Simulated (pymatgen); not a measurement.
# Replacing Ca by Sr in Ca₃Mn₂O₇: what the powder lines tell

Ca₃Mn₂O₇ (space group I4/mmm, No. 139); a = 3.696 Å and c = 19.487 Å. Kinematic patterns for X-rays of 0.7293 Å, with 5 %, 30 % and 40 % of the Ca atoms replaced at random by Sr. Each pattern is scaled to its strongest line.

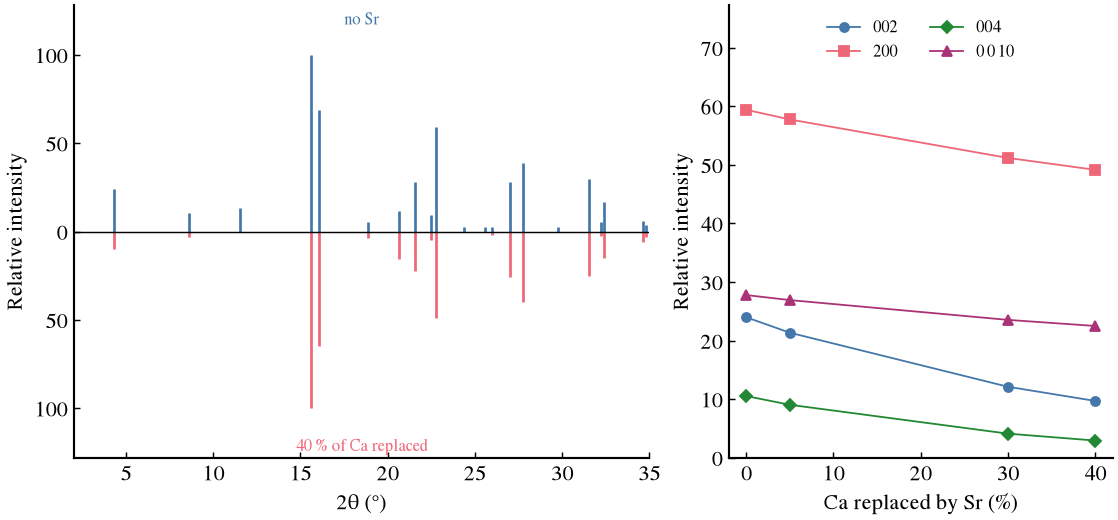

(002) at 4.29° changes most, from 24 % of the strongest line to 10 %. Sr has 38 electrons, Ca 20, so the site scatters X-rays more strongly, and lines in which it adds to or cancels the other atoms grow or fade. The cell was kept fixed, so the lines stay where they are; in a real solid solution the lattice constants would change too and shift them.

Values given without a source come from calculations.

Run times and hardware (pymatgen, X-ray powder pattern, Ca3Mn2O7): 3 runs, 1.3 s each, on 1 thread of Arm Neoverse V2, shared host.
